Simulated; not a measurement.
## Hf3N2: single-point calculation

System: Hf3N2 (5 atoms in the cell).
Method: DFT PBE, scalar-relativistic, plane waves, PAW, no spin polarisation.

The structure derives from a Materials Project entry. Figures and captions count atoms from 1; the log counts them from 0 in places.

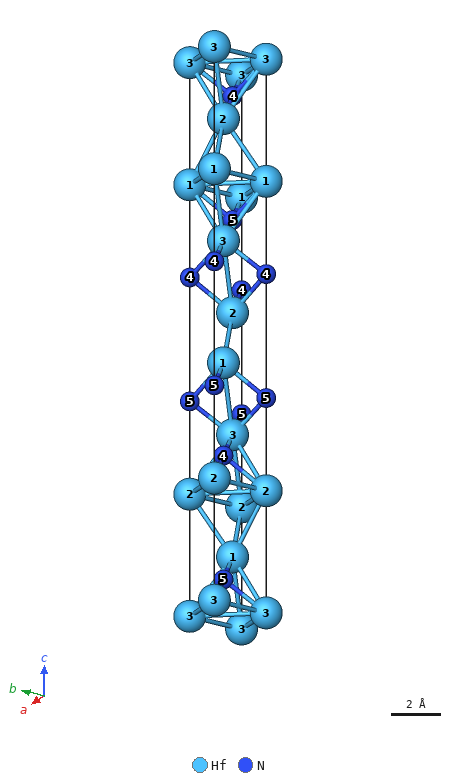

*The structure (ball-and-stick view of the cell 3 times as large as that of the calculation, set on its symmetry axes, seen at an oblique angle; atoms are numbered from 1 in the order of the input). An atom can appear more than once, as a periodic image.*

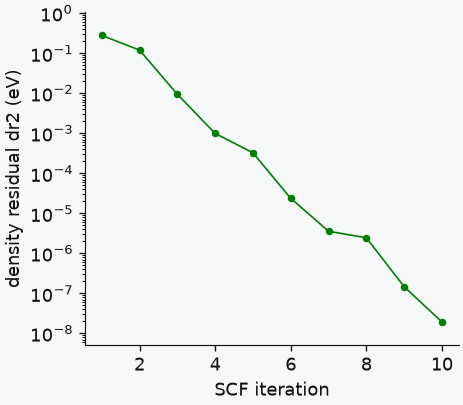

*Convergence of the self-consistent field: density residual dr2 against the SCF iteration.*

The residual falls at every step.

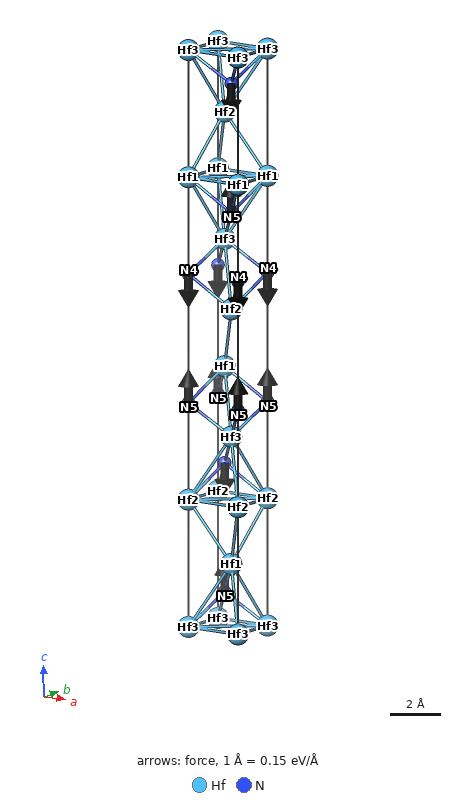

*Forces on the atoms as black arrows (ball-and-stick view of the cell 3 times as large as that of the calculation, set on its symmetry axes, seen slightly off an axis; atoms are numbered from 1 in the order of the input); the smallest are left out.*

The largest act on N4, N5 (0.21 eV/Å). The geometry is not a stationary point of this energy.

The input and output of the run follow.

Input
```yaml
crystal:
  lattice:
    - [1.5994260872, 0.923429082, 7.7548432701]
    - [-1.5994260872, 0.923429082, 7.7548432701]
    - [0.0, -1.8468581641, 7.7548432701]
  atoms:
    - { symbol: Hf, position: [0.77941866, 0.77941866, 0.77941866] }
    - { symbol: Hf, position: [0.22058134, 0.22058134, 0.22058134] }
    - { symbol: Hf, position: [0.0, 0.0, 0.0] }
    - { symbol: "N", position: [0.61191553, 0.61191553, 0.61191553] }
    - { symbol: "N", position: [0.38808447, 0.38808447, 0.38808447] }
basis:
  ecutwfc: 420
kpoints:
  mp_grid: { grid: [6, 6, 6] }
hamiltonian:
  xc: pbe
scf:
  occupations: { method: gaussian, width: 0.1 }
output:
  forces: true
  stress: true
  eigenvalues: true
```

Command:
```bash
dft run input.yaml --threads 2 --pin off --max-ram 5120MiB --backend cpu --events-out ev --progress --plain --runs-dir out
```

The program's output
```
basis.fft_grid_basis auto: the FFT boxes are laid along the combinations [[1, 0, -1], [0, 1, -1], [0, 0, 1]] of the cell's own vectors, 3.199, 3.199 and 7.972 Å long. The dense box has 24×24×54 points. Along the cell's own vectors, as sized, it would have 54×54×54, 5.06 times as many. Of the 12 symmetry operations that the crystal satisfies within crystal.symmetry.tolerance (time reversal apart; of a slab, those that keep its plane) the dense box along the cell's own vectors carries 12, and the one as laid loses 8 of those. basis.fft_grid_basis: typed keeps the cell's own vectors: state it where this run's energies or levels are differenced outside the engine with another run's, or held beside a run that keeps those vectors.
Engine: dft, aarch64-unknown-linux-gnu
Pseudopotentials: kind: paw
Pseudopotential: Hf, paw, valence charge 26, recommended cutoff 420 eV (normal), Hf.paw
Pseudopotential: N, paw, valence charge 5, recommended cutoff 420 eV (normal), N.paw
Functional definition: PBE
  parameter kappa = 0.804
  parameter beta = 0.06672455060314922
  exchange = pbe_x(kappa = kappa, mu = beta*pi^2/3)
  correlation = pbe_c(beta = beta)
Crystal: 5 atoms, lattice volume = 68.721 Å³
Basis set: ecut = 420 eV, 1351 PW (Γ), FFT grids on a1−a3, a2−a3, a3, exchange–correlation on 48×48×108 points (8 copies of the dense FFT grid, shifted against one another)
Bands: 53, of which v1, the nominal top of the filled ones, is band 44 counted from 1 (43 counted from 0)
Symmetry: 12 space group operations
Space group: R-3m (ITA 166), of the structure as read, at distance tolerance 4.1e-5 Å
k-points: 32 of 216
Non-local potential: Hf, projectors of the file, l = 0: 3, l = 1: 2, l = 2: 2, l = 3: 3
Non-local potential: N, projectors of the file, l = 0: 2, l = 1: 2, l = 2: 1
PAW form: soft (Blöchl's): semilocal exchange-correlation on the pseudo side does not see the compensation charge
PAW one-centre angular grid: Hf, 590 points (default); XC on 64 Gauss nodes
PAW one-centre angular grid: N, 110 points (default); XC on 64 Gauss nodes
Initial density: superposition of atomic densities (neutral atoms: chi_scale 0, normalization atom), corrected by the library's trained network
Initial wavefunctions: pseudopotential atomic-orbital guess
Functional: x = pbe(κ = 0.804, μ = 0.2195149727645171), c = pbe(β = 0.06672455060314922)
SCF iter   1: F=—  HF=-47939.165292 eV  |F-HF|=—  |Δ(HF+E_count)|=         —  Δρ=8.32e-3  dr2=2.80e-1  ethr=1.77e-3  ⟨swp⟩=4.7  Hψ=5000  notcnv=0  defer=4
preconditioner: auto → Kerker (q_TF=auto, 2.843 Å⁻¹)  [metal: Δε(μ)=0.058 eV  Ē_g=17.906 eV  σ=0.100 eV  W_gap=0.32  n_scr=30 (ndim 8)  ℏωp=40.6 eV  f_vac=0.000  D(μ)=1.80/eV (n_scr^D=4)]
SCF iter   2: F=—  HF=-47939.145995 eV  |F-HF|=—  |Δ(HF+E_count)|=   1.93e-2  Δρ=4.85e-3  dr2=1.20e-1  ethr=3.18e-4  ⟨swp⟩=1.1  Hψ=1954  notcnv=0  defer=16
SCF iter   3: F=—  HF=-47939.135637 eV  |F-HF|=—  |Δ(HF+E_count)|=   1.04e-2  Δρ=2.27e-3  dr2=9.47e-3  ethr=1.37e-4  ⟨swp⟩=2.1  Hψ=2478  notcnv=0  defer=16
SCF iter   4: F=—  HF=-47939.131391 eV  |F-HF|=—  |Δ(HF+E_count)|=   4.25e-3  Δρ=9.64e-4  dr2=9.94e-4  ethr=1.08e-5  ⟨swp⟩=2.0  Hψ=2649  notcnv=0  defer=16
SCF iter   5: F=—  HF=-47939.131225 eV  |F-HF|=—  |Δ(HF+E_count)|=   1.67e-4  Δρ=4.60e-4  dr2=3.26e-4  ethr=1.13e-6  ⟨swp⟩=2.1  Hψ=2869  notcnv=0  defer=16
SCF iter   6: F=—  HF=-47939.131116 eV  |F-HF|=—  |Δ(HF+E_count)|=   1.09e-4  Δρ=1.42e-4  dr2=2.37e-5  ethr=3.70e-7  ⟨swp⟩=2.1  Hψ=2890  notcnv=0  defer=16
SCF iter   7: F=—  HF=-47939.131144 eV  |F-HF|=—  |Δ(HF+E_count)|=   2.81e-5  Δρ=6.62e-5  dr2=3.58e-6  ethr=2.69e-8  ⟨swp⟩=2.3  Hψ=3159  notcnv=0  defer=111
SCF iter   8: F=—  HF=-47939.131143 eV  |F-HF|=—  |Δ(HF+E_count)|=   1.50e-6  Δρ=6.69e-5  dr2=2.45e-6  ethr=4.07e-9  ⟨swp⟩=2.5  Hψ=3093  notcnv=0  defer=111
SCF iter   9: F=—  HF=-47939.131142 eV  |F-HF|=—  |Δ(HF+E_count)|=   6.91e-7  Δρ=1.29e-5  dr2=1.47e-7  ethr=2.79e-9  ⟨swp⟩=2.1  Hψ=2982  notcnv=0  defer=111
SCF iter  10: F=-47939.131142 eV  HF=-47939.131142 eV  |F-HF|=2.01e-8  |Δ(HF+E_count)|=   4.73e-8  Δρ=4.67e-6  dr2=1.93e-8  ethr=1.14e-10  ⟨swp⟩=11.1  Hψ=8563  notcnv=0
SCF 1 converged in 10 iterations: F = -47939.131142 eV  dr2 = 1.93e-8
  greatest PAW one-centre occupation: 0.998 electrons in one spin orbital (limit 2), on the Hf atom at site 1 (counted from 0), in its partial waves of l = 0
SCF converged after 10 iterations
Free energy (F): -47939.131142 eV
Harris-Foulkes:  -47939.131142 eV  (|F-HF|=2.01e-8)
Internal energy: -47939.122538 eV  (E = F + TS)
E sigma→0 (E₀):  -47939.126840 eV
Entropy (-TS):   -0.008604 eV (-1.721 meV/atom)
Fermi energy:    22.022679 eV
--- Per-component energies (eV) ---
  E_band       = 378.520544
  E_kinetic    = 1536.373020
  E_local      = -14647.664361  (includes V_loc(G=0)·N_el)
  E_nonlocal   = -3640.911283
  E_hartree    = 6928.485222
  E_xc         = -1023.543019
  E_vxc        = -955.997381  (∫ρ·V_xc dr)
  E_paw        = -21037.733076  (= ΣΔE_a)
  E_vpaw       = 4229.748013  (= ΣTr[D̂ρ^β])
  E_aug_tail   = 0.000188  (compensation charges beyond the density's cutoff)
  E_ewald      = -16054.129230
  E_smearing   = -0.008604  (= −TS)
  E_closure    = 0.000000  (closes the sum)
  Σ components = -47939.131142   (vs F -47939.131142, Δ=0.00e0)
--- Forces (eV/Å), atoms counted from 1 ---
  atom   1  Hf     0.00000000     0.00000000    -0.00659176
  atom   2  Hf    -0.00000000    -0.00000000     0.00659176
  atom   3  Hf    -0.00000000     0.00000000     0.00000000
  atom   4  N     -0.00000000     0.00000000    -0.20786031
  atom   5  N      0.00000000    -0.00000000     0.20786031
  max |Σ_I F_I| component: 8.33e-17 eV/Å
--- Stress (GPa, compression-positive) ---
        5.040659       0.000000       0.000000
        0.000000       5.040659       0.000000
        0.000000       0.000000       4.354573
  P = ⅓ Tr σ = 4.8120 GPa (48.120 kbar)
--- Band table (eV; the first three rows and the last of 32) ---
  k-point 0: bands = ["-40.5113", "-39.7188", "-39.6826", "-9.5070", "-9.0021", "-9.0021", "-8.7587", "-8.2186", "-8.1495", "-8.1495", "-8.0826", "-8.0826", "5.3976", "6.8470", "9.5708", "9.5708", "9.5713", "9.6266", "9.6266", "9.6272", "9.6490", "10.3425", "10.3511", "10.3511", "10.3579", "10.3583", "10.3583", "10.3690", "10.3745", "10.3935", "10.3935", "10.4036", "10.4036", "10.4349", "10.4368", "14.1376", "16.6904", "16.6904", "16.8902", "18.5046", "18.5046", "18.9102", "22.2232", "22.5695", "22.8235", "22.8235", "23.8546", "23.8546", "24.1114", "24.1114", "24.7664", "25.7612", "26.2604"]
  k-point 1: bands = ["-40.5012", "-39.7075", "-39.6754", "-9.4603", "-9.2086", "-9.0427", "-8.6846", "-8.3333", "-8.2517", "-8.1917", "-8.1909", "-8.1105", "5.7905", "6.7652", "9.5787", "9.5818", "9.5842", "9.6145", "9.6234", "9.6309", "9.6319", "10.3455", "10.3559", "10.3577", "10.3580", "10.3668", "10.3668", "10.3756", "10.3858", "10.3904", "10.3918", "10.3996", "10.4002", "10.4202", "10.4228", "14.8260", "16.0672", "16.8428", "16.8715", "17.6234", "18.1843", "19.6432", "20.8090", "22.0563", "23.4107", "23.4836", "24.0181", "24.0378", "24.3265", "25.4078", "25.5312", "26.0221", "26.3838"]
  k-point 2: bands = ["-40.4807", "-39.6834", "-39.6624", "-9.5711", "-9.3638", "-9.1227", "-8.6551", "-8.6006", "-8.4664", "-8.2730", "-8.2456", "-8.1676", "6.3405", "6.7815", "9.5905", "9.5952", "9.6021", "9.6025", "9.6249", "9.6251", "9.6446", "10.3448", "10.3616", "10.3652", "10.3723", "10.3761", "10.3794", "10.3835", "10.3855", "10.3906", "10.3956", "10.3959", "10.4049", "10.4107", "10.4135", "14.9338", "15.9154", "16.5190", "16.8627", "17.3169", "18.0020", "19.8184", "20.3320", "21.5897", "22.4176", "24.6429", "24.6962", "25.0865", "25.4649", "26.2034", "26.5511", "26.9667", "27.1193"]
  k-point 31: bands = ["-40.5113", "-39.7194", "-39.6820", "-9.5452", "-9.0021", "-9.0021", "-8.6108", "-8.3307", "-8.1483", "-8.1483", "-8.0837", "-8.0837", "5.4690", "6.7583", "9.5696", "9.5708", "9.5708", "9.6200", "9.6266", "9.6266", "9.6490", "10.3345", "10.3466", "10.3546", "10.3546", "10.3553", "10.3553", "10.3571", "10.3953", "10.3953", "10.4010", "10.4010", "10.4055", "10.4349", "10.4368", "14.4547", "16.1071", "16.7304", "16.7304", "18.4103", "18.4103", "20.3082", "20.9805", "22.5017", "22.5017", "23.4922", "23.4927", "24.7562", "24.7562", "24.9449", "24.9449", "25.6961", "25.6961"]
```

Summary

```tsv
quantity	value
outcome	converged
space group (tolerance 0.01 Å)	R-3m (166)
electrons treated	88
free energy	−47939.1311 eV
Fermi energy	22.023 eV
gap on the k-point mesh	none (metallic)
pressure	4.81 GPa
largest force (length of the vector)	0.208 eV/Å
hardware	2 threads of Arm Neoverse V1, 24 GiB of memory available, shared host
wall time	4 s (CPU time 7.8 s)
peak memory	0.4 GiB
```

Spin–orbit coupling is left out, which matters for Hf.
